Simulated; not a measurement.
# Quasiparticle gap of Te2Mo (layers cut from the bulk crystal), part 2 of 3

How far does one-shot GW move the PBEsol gap of Te2Mo (layers cut from the bulk crystal)?

PBEsol, then G0W0 on it, plane waves, PAW. Known limits of the many-body steps: finite bands, screening cutoff and k mesh; no spin-orbit coupling in G0W0; screening cutoff under 40 eV in some runs.

So far. Step 2 (Relaxation): The program's warnings for this run: band table not solved further; xc potential rough in thin density.

### 3. The PBEsol band structure

Levels along a band path and on the mesh show where this functional puts the band edges.

This step: DFT, PBEsol, plane waves, PAW; PAW set soft_1.

The cell differs from the one that the last finished run ended in (c 62.400 → 57.100 Å).

The input, input.yaml:

```yaml
crystal:
  lattice:
    - [3.4375629515, 0.0, 0.0]
    - [-1.7187814758, 2.9770168431, 0.0]
    - [0.0, 0.0, 57.1]
  atoms:
    - { symbol: Te, position: [0.3333333333, 0.6666666667, 0.3514616188] }
    - { symbol: Mo, position: [0.6666666667, 0.3333333333, 0.3832417998] }
    - { symbol: Te, position: [0.3333333333, 0.6666666667, 0.415090619] }
    - { symbol: Te, position: [0.6666666667, 0.3333333333, 0.4682266718] }
    - { symbol: Mo, position: [0.3333333333, 0.6666666667, 0.5] }
    - { symbol: Te, position: [0.6666666667, 0.3333333333, 0.5317733282] }
    - { symbol: Te, position: [0.3333333333, 0.6666666667, 0.584909381] }
    - { symbol: Mo, position: [0.6666666667, 0.3333333333, 0.6167582002] }
    - { symbol: Te, position: [0.3333333333, 0.6666666667, 0.6485383812] }
  periodic: [true, true, false]
kpoints:
  mp_grid: { grid: [6, 6, 1] }
  band_path:
    path:
      - [0, 0, 0]
      - [0.5, 0, 0]
      - [0.3333333333333, 0.3333333333333, 0]
      - [0, 0, 0]
    npoints: 10
hamiltonian:
  xc: pbesol
  pseudopotentials: { kind: paw, paw: { folder: soft_1 }, xc_functional: pbe }
scf:
  occupations: { method: fermi_dirac, width: 0.02 }
  n_extra_bands: 7
output:
  eigenvalues: true
  forces: true
  stress: true
  write_density: true
  write_potential: true
  elf: true
  volumetric_format: npy
```

Launch:

```
$ dft run input.yaml --threads 2 --pin off --max-ram 73728MiB --backend cuda --events-out ev --progress --plain --runs-dir out --devices 1 --max-vram 13GiB
```

Numbers of over 12 decimals in the logs are rounded to 6 here.

Log:

```text
[...]
GPUs: using 1 of 1 available (devices: 1).
[...]
GPU FFT provider: cuFFT
GPU libraries: cuBLAS 13.8.2, cuFFT 12.4.0, cuSOLVER 12.3.4
Crystal: 9 atoms, lattice volume = 584.343 Å³
Basis set: ecut = 420 eV, 11351 PW (Γ), exchange–correlation on 48×48×768 points (8 copies of the dense FFT grid, shifted against one another)
Bands: 76, of which v1, the nominal top of the filled ones, is band 69 counted from 1 (68 counted from 0)
Symmetry: 12 space group operations
[...]
k-points: 7 of 36 (time reversal used)
[...]
GPU buffer pool allocated for 221184 grid points (all kernels)
[...]
SCF iter   1: F=—  HF=-56106.556179 eV  |F-HF|=—  |Δ(HF+E_count)|=         —  Δρ=3.00e-2  dr2=6.94e0  ethr=3.10e-3  ⟨swp⟩=12.4  Hψ=3266  notcnv=0
[...]
SCF iter  14: F=-56104.481704 eV  HF=-56104.481704 eV  |F-HF|=1.27e-8  |Δ(HF+E_count)|=   8.86e-9  Δρ=9.96e-7  dr2=1.75e-8  ethr=7.25e-11  ⟨swp⟩=16.1  Hψ=5515  notcnv=0
SCF 1 converged in 14 iterations: F = -56104.481704 eV  dr2 = 1.75e-8
[...]
NSCF: frozen V_eff on 31 k-points
SCF converged after 14 iterations
Free energy (F): -56104.481704 eV
[...]
Internal energy: -56104.481704 eV  (E = F + TS)
E sigma→0 (E₀):  -56104.481704 eV
Fermi energy:    -4.254211 eV
[...]
--- Forces (eV/Å), atoms counted from 1 ---
  atom   1  Te     0.00000000     0.00000000    -0.11980190
  atom   2  Mo    -0.00000000    -0.00000000    -0.08795254
  atom   3  Te     0.00000000     0.00000000    -0.04552290
  atom   4  Te    -0.00000000    -0.00000000     0.00855523
  atom   5  Mo     0.00000000     0.00000000     0.00000000
  atom   6  Te    -0.00000000    -0.00000000    -0.00855523
  atom   7  Te     0.00000000     0.00000000     0.04552290
  atom   8  Mo    -0.00000000    -0.00000000     0.08795254
  atom   9  Te     0.00000000     0.00000000     0.11980190
  max |Σ_I F_I| component: 6.48e-17 eV/Å
--- 2D stress c σ (N/m, compression-positive) ---
        7.261099      -0.000000       0.000000
        0.000000       7.261099       0.000000
        0.000000       0.000000       0.000000
  P = ½ c Tr σ = 7.2611 N/m
--- Band table (eV; the first three rows and the last of 7) ---
  k-point 0: bands = [... 65 lower, -5.6279, -5.6279, -4.5824, -4.5794, -1.6242 (-1.6242°), -1.6242 (-1.6242°), -1.5589, -1.5589, ... 3 higher]
  k-point 1: bands = [... 65 lower, -5.6721, -5.6693, -5.1183, -4.9525, -2.7732, -2.6978, -2.5614, -2.4578, ... 3 higher]
  k-point 2: bands = [... 65 lower, -5.8661, -5.4889, -5.3651, -5.2858, -3.5175, -3.3228, -3.1211, -3.0433, ... 3 higher]
  k-point 6: bands = [... 65 lower, -6.6084, -5.0924, -4.9463, -4.7786, -3.6851, -3.5521, -3.5513, -3.5388, ... 3 higher]
  ° read free of the cell's end (the report's vacuum.weakly_bound_levels)
```

Run time: 8 s. Hardware: 1 × NVIDIA H100 80GB HBM3 (shared by 6 runs) with 2 threads of AMD EPYC 7R13 (Zen 3), shared host; peak memory 1.2 GiB.

Reading the cycles: dr2 is the Hartree energy of the density residual (eV), the measure of convergence; HF is the Harris–Foulkes estimate of the energy, which meets the free energy F at convergence.

This step gave:

| Property | Result |
| --- | --- |
| filled bands | 69 |
| gap | 0.5329 eV |
| valence top at | k = (0.033, 0.033, 0.000) |
| conduction bottom at | k = (0.200, 0.200, 0.000) |
| least direct gap | 1.093 eV |
| cell height | 57.10 Å |
| thickness between outer atoms | 16.96 Å |
| ionisation potential (top face) | 4.556 eV |
| electron affinity (top face) | 4.023 eV |

Over mesh and path the gap is 0.533 eV, from k = (0.033, 0.033, 0.000) to k = (0.200, 0.200, 0.000). The least direct gap found is 1.093 eV, at k = (0.333, 0.333, 0.000).

The electronic bands at the labelled points (eV, zero at the top of the highest nominally filled band):

```csv
point,band 66,band 67,band 68,band 69,band 70,band 71,band 72,band 73
Γ,-1.07,-1.07,-0.03,-0.02,2.93,2.93,3.00,3.00
M,-1.19,-0.67,-0.44,-0.26,1.29,1.33,1.36,1.40
K,-2.05,-0.54,-0.39,-0.22,0.87,1.00,1.00,1.02
Γ,-1.07,-1.07,-0.03,-0.02,2.93,2.93,3.00,3.00
```

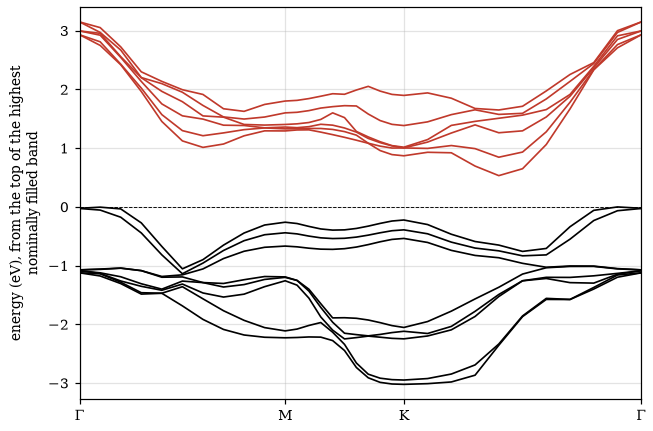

Electronic bands along the path; lines of filled and empty bands in two colours.

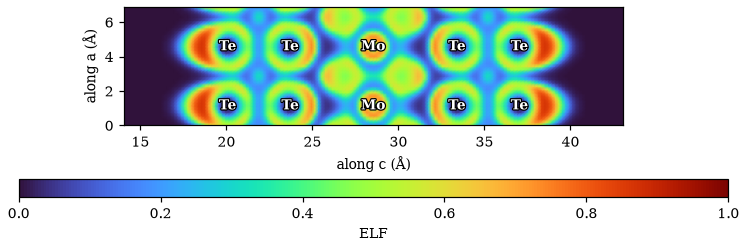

ELF in the ca plane at fractional y = 0.667, with atoms of Te and Mo within 0.2 Å of it. It is the smooth field of the valence electrons, not physical close to the nuclei. The far vacuum is left out of the map.

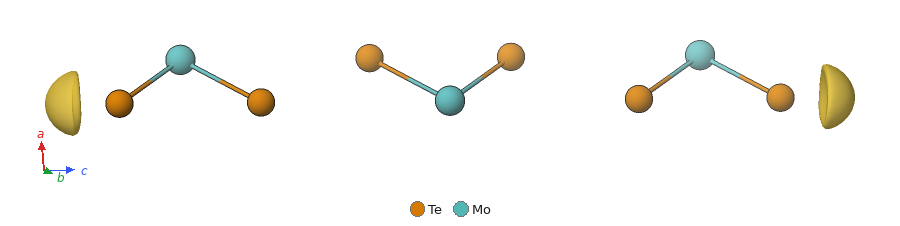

Surface of ELF = 0.79.

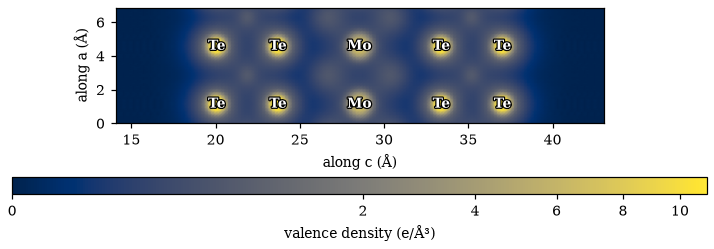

Valence density in the ca plane at fractional y = 0.667, with atoms of Te and Mo within 0.2 Å of it. It is the smooth field of the valence electrons, not physical close to the nuclei. The colour scale is stretched toward low values. The far vacuum is left out of the map.

### 4. One-shot GW

G0W0 replaces the xc potential by a self-energy built once from the orbitals of the start. Levels are corrected in the window of bands that the input names, at points of the mesh.

This step: G0W0 on PBEsol, plane waves, PAW; PAW set soft_1.

input.yaml, the sections that differ from step 3:

```yaml
kpoints:
  mp_grid: { grid: [6, 6, 1] }
scf:
  occupations: { method: fixed }
  convergence: { dr2_threshold: 1.0e-10 }
gw:
  n_empty_bands: 777
  ecut_chi: 70.0
  qp_bands: [v3, c3]
  qp_kpoints: band_edges
  screening: { model: contour_deformation }
# crystal, hamiltonian: as in step 3
# output: removed
```

Log:

```text
GPUs: using 1 of 1 available (devices: 1).
[...]
GPU FFT provider: cuFFT
GPU libraries: cuBLAS 13.8.2, cuFFT 12.4.0, cuSOLVER 12.3.4
Crystal: 9 atoms, lattice volume = 584.343 Å³
Basis set: ecut = 420 eV, 11351 PW (Γ)
Bands: 83, of which v1, the nominal top of the filled ones, is band 69 counted from 1 (68 counted from 0)
Symmetry: 12 space group operations
[...]
k-points: 7 of 36 (time reversal used)
[...]
GPU buffer pool allocated for 221184 grid points (all kernels)
[...]
SCF iter   1: F=—  HF=-56106.545505 eV  |F-HF|=—  |Δ(HF+E_count)|=         —  Δρ=2.99e-2  dr2=6.87e0  ethr=3.10e-3  ⟨swp⟩=6.9  Hψ=2519  notcnv=0  defer=75
[...]
SCF iter  16: F=-56104.481677 eV  HF=-56104.481677 eV  |F-HF|=4.66e-10  |Δ(HF+E_count)|=  3.78e-10  Δρ=6.95e-8  dr2=4.86e-11  ethr=1.00e-12  ⟨swp⟩=23.9  Hψ=4098  notcnv=0
SCF 1 converged in 16 iterations: F = -56104.481677 eV  dr2 = 4.86e-11
[...]
the band table was solved once the SCF had ended and its energy, with any forces and stress, was formed, with the checks that follow a solve (3240 applications of the Hamiltonian). They found nothing against the state; the energy, forces and stress were not computed again (output.eigenvalues in the input reference)
[...]
G₀W₀ screening: q 1/7
[... further progress lines ...]
SCF converged after 16 iterations
Free energy (F): -56104.481677 eV
[...]
Internal energy: -56104.481677 eV  (E = F + TS)
E sigma→0 (E₀):  -56104.481677 eV
Fermi energy:    -4.579342 eV
[...]
--- Band table (eV; the first three rows and the last of 7) ---
  k-point 0: bands = [... 65 lower, -5.6278, -5.6278, -4.5823, -4.5793, -1.6241 (-1.6241°), -1.6241 (-1.6241°), -1.5588 (-1.5588°), -1.5588 (-1.5588°), ... 10 higher]
  k-point 1: bands = [... 65 lower, -5.6721, -5.6692, -5.1182, -4.9524, -2.7731, -2.6978, -2.5613, -2.4577, ... 10 higher]
  k-point 2: bands = [... 65 lower, -5.8660, -5.4888, -5.3651, -5.2858, -3.5174, -3.3227, -3.1210, -3.0433, ... 10 higher]
  k-point 6: bands = [... 65 lower, -6.6083, -5.0924, -4.9462, -4.7785, -3.6850, -3.5520, -3.5512, -3.5387, ... 10 higher]
  ° read free of the cell's end (the report's vacuum.weakly_bound_levels)
--- G₀W₀: contour deformation, 7 samples at zero and on the imaginary axis and 1 off it, 36 q-points, 777 empty bands' worth ---
  eigenvalues of the whole cell's RPA ε∞ on this k-mesh (on a slab, of 1 + 4πα/V) = 1.3255, 7.9407, 7.9407; static W/v taken at q = 0 is 0.222232
  gw.qp_kpoints: band_edges: 7 of 7 stored k-points solved, in 1 pass; an edge of the gap read off the rows below is read off those points alone
    ik  band        ε_KS         Σx   Σc(E_QP)       V_xc       Z   E_QP_lin       E_QP  E_QP is
     0    67     -5.6278   -19.9610     1.0033   -19.2633  0.7224    -5.3243    -5.3222  root
     0    68     -4.5823   -17.3752     0.6485   -16.8184  0.7484    -4.4907    -4.4905  root
     0    69     -4.5793   -18.4839     0.3883   -18.3326  0.7335    -4.3432    -4.3424  root
     0    70     -1.6241   -12.6974    -3.8761   -17.0357  0.7278    -1.1548    -1.1620  root
     0    71     -1.6241   -12.6974    -3.8761   -17.0357  0.7278    -1.1548    -1.1620  root
     0    72     -1.5588   -12.6912    -3.9213   -17.0643  0.7209    -1.1002    -1.1070  root
     1    67     -5.6692   -17.5284     1.1719   -16.4125  0.7203    -5.6134    -5.6132  root
     1    68     -5.1182   -18.1278     0.7660   -17.5320  0.7329    -4.9485    -4.9480  root
     1    69     -4.9524   -16.9884     0.8774   -16.1480  0.7510    -4.9154    -4.9153  root
     1    70     -2.7731   -12.9467    -3.7700   -17.1838  0.7227    -2.2977    -2.3061  root
     1    71     -2.6978   -12.8233    -3.7933   -17.1015  0.7211    -2.2029    -2.2129  root
     1    72     -2.5613   -13.2457    -3.8588   -17.5985  0.7236    -2.0592    -2.0673  root
     2    67     -5.4888   -17.9174     1.2030   -16.7980  0.7293    -5.4055    -5.4053  root
     2    68     -5.3651   -18.1536     1.1053   -17.1597  0.7259    -5.2540    -5.2536  root
     2    69     -5.2858   -18.3219     1.0153   -17.4559  0.7284    -5.1370    -5.1365  root
     2    70     -3.5174   -14.1559    -3.7785   -18.4884  0.7208    -2.9536    -2.9635  root
     2    71     -3.3227   -13.9416    -3.8864   -18.3912  0.7160    -2.7477    -2.7595  root
     2    72     -3.1210   -14.5441    -3.7086   -18.8042  0.7172    -2.5589    -2.5695  root
     3    67     -5.2226   -16.4939     1.1104   -15.3338  0.7492    -5.2723    -5.2722  root
     3    68     -4.9961   -16.7080     1.0045   -15.6839  0.7471    -5.0158    -5.0158  root
     3    69     -4.8162   -16.9166     0.9027   -16.0425  0.7516    -4.7876    -4.7876  root
     3    70     -3.2618   -16.3156    -4.0370   -21.0509  0.7001    -2.5444    -2.5634  root
     3    71     -3.2267   -16.1811    -4.0440   -20.9203  0.6969    -2.5115    -2.5314  root
     3    72     -3.1955   -15.9982    -4.0749   -20.7553  0.6993    -2.4943    -2.5133  root
     4    67     -5.5162   -18.8289     1.1160   -17.9200  0.7118    -5.3102    -5.3091  root
     4    68     -5.3885   -18.9332     1.0503   -18.0953  0.7132    -5.1772    -5.1761  root
     4    69     -5.3133   -19.0588     0.9930   -18.3002  0.7171    -5.0801    -5.0788  root
     4    70     -3.9055   -13.4248    -3.2540   -17.1390  0.7357    -3.4402    -3.4453  root
     4    71     -3.6217   -13.4504    -3.4290   -17.3903  0.7311    -3.1035    -3.1109  root
     4    72     -3.2603   -13.4024    -3.6626   -17.5927  0.7267    -2.7232    -2.7328  root
     5    67     -5.3217   -17.4867     0.7943   -16.8486  0.7210    -5.1660    -5.1654  root
     5    68     -5.1786   -17.7514     0.7344   -17.1884  0.7184    -5.0079    -5.0072  root
     5    69     -5.0586   -17.9454     0.6637   -17.4889  0.7232    -4.8523    -4.8514  root
     5    70     -3.6145   -14.4640    -3.6185   -18.6382  0.7217    -3.0497    -3.0589  root
     5    71     -3.3691   -14.2859    -3.7212   -18.5647  0.7187    -2.8006    -2.8115  root
     5    72     -3.0612   -15.1271    -4.0782   -19.8164  0.7037    -2.4335    -2.4501  root
     6    67     -5.0924   -17.6388     0.5316   -17.3228  0.7170    -4.8778    -4.8768  root
     6    68     -4.9462   -17.8746     0.4206   -17.6887  0.7142    -4.7126    -4.7115  root
     6    69     -4.7785   -18.2486     0.2922   -18.2692  0.7164    -4.4674    -4.4658  root
     6    70     -3.6850   -12.9287    -3.4013   -16.7920  0.7424    -3.2178    -3.2230  root
     6    71     -3.5520   -15.3769    -3.8729   -19.8795  0.7137    -2.9092    -2.9223  root
     6    72     -3.5512   -15.3266    -3.8951   -19.8590  0.7070    -2.8993    -2.9140  root
```

Wall time 47 s (1 × NVIDIA H100 80GB HBM3 (shared by 6 runs) with 2 threads); peak memory 3.2 GiB; 63 s of CPU time.

This step gave:

* bands summed: 846
* plane waves in the screening matrix: 803
* q-points in the mesh: 36
* G0W0 gap over the corrected points: 0.8970 eV
* k of the valence top: 0, 0, 0
* k of the conduction bottom: 0.1667, 0.1667, 0
* starting gap on the mesh: 0.6738 eV
* Z at the valence top: 0.7335
* Z at the conduction bottom: 0.7357
* least direct G0W0 gap over the corrected points: 1.243 eV

Over all 7 irreducible mesh points the G0W0 gap is 0.897 eV, from k = Γ to k = (0.167, 0.167, 0.000). The PBEsol gap of this run on the mesh is 0.674 eV. The two states that bound the G0W0 gap lie that far apart at the start, so the correction of the gap is 0.897 − 0.674 = +0.223 eV.

Labels follow the order of the start: v1 is the top filled band, c1 the lowest empty one; levels that stay degenerate share a row, the window can cut a multiplet, doubted levels are not marked in this list, bands outside the window were not corrected, and the list may be a part of the corrected levels. Levels before and after the correction, in eV, zero at the valence-band top of each column:

```csv
,conduction bottom,valence top
Kohn-Sham,0.67,0.00
G0W0,0.90,0.00
```

```csv
,level,occupation,energy (eV)
Kohn-Sham,Γ v3,2,-1.048
Kohn-Sham,Γ v2,2,-0.003
Kohn-Sham,Γ v1,2,0.000
Kohn-Sham,Γ c1-c2,0,2.955
Kohn-Sham,Γ c3,0,3.021
Kohn-Sham,(0.167 0.167 0) v3,2,-0.937
Kohn-Sham,(0.167 0.167 0) v2,2,-0.809
Kohn-Sham,(0.167 0.167 0) v1,2,-0.734
Kohn-Sham,(0.167 0.167 0) c1,0,0.674
Kohn-Sham,(0.167 0.167 0) c2,0,0.958
Kohn-Sham,(0.167 0.167 0) c3,0,1.319
G0W0,Γ v3,2,-0.980
G0W0,Γ v2,2,-0.148
G0W0,Γ v1,2,0.000
G0W0,Γ c1-c2,0,3.180
G0W0,Γ c3,0,3.235
G0W0,(0.167 0.167 0) v3,2,-0.967
G0W0,(0.167 0.167 0) v2,2,-0.834
G0W0,(0.167 0.167 0) v1,2,-0.736
G0W0,(0.167 0.167 0) c1,0,0.897
G0W0,(0.167 0.167 0) c2,0,1.231
G0W0,(0.167 0.167 0) c3,0,1.610
```

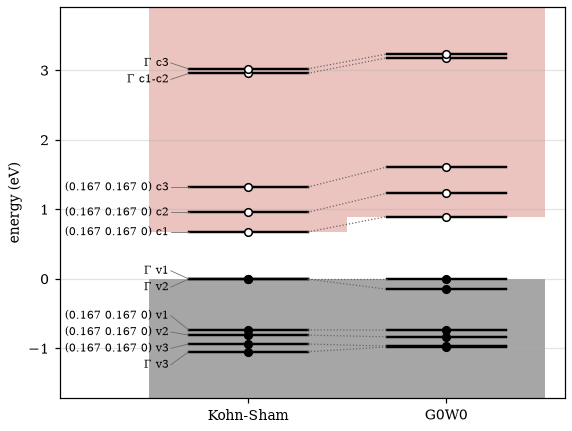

Levels before and after the correction. Shaded: valence and conduction bands. Filled marks are occupied levels, open marks empty ones.

The parts of the quasiparticle energy for the two states that bound the G0W0 gap, in eV on the run's own scale (QP = start + Σx + Σc − Vxc, with Σc at the quasiparticle energy):

```csv
edge,k,band,start,Σx,Σc,Vxc,Z,QP
valence top,Γ,69,−4.579,−18.484,0.388,−18.333,0.734,−4.342
conduction bottom,"(0.167, 0.167, 0.000)",70,−3.905,−13.425,−3.254,−17.139,0.736,−3.445
```

(Continued in part 3 of 3.)

[Paths, hosts, dates, memory and timing lines, banners, echoed tables and standing remarks are left out of the program output.]

[Logs are printed without paths, hosts, clocks, repeated set-up lines and the standing remarks that a program may print on its own settings, such as how far it seeks lower states.]

[Runs of the session that timed out or met a known fault of the program may be left out.]

[Cells called generated may have been cut or substituted from an entry of the Crystallography Open Database or the Materials Project.]

[Hosts, paths, dates, database ids (printed as entryN), source tags and the programs' standing remarks are cut or masked in the printed files.]
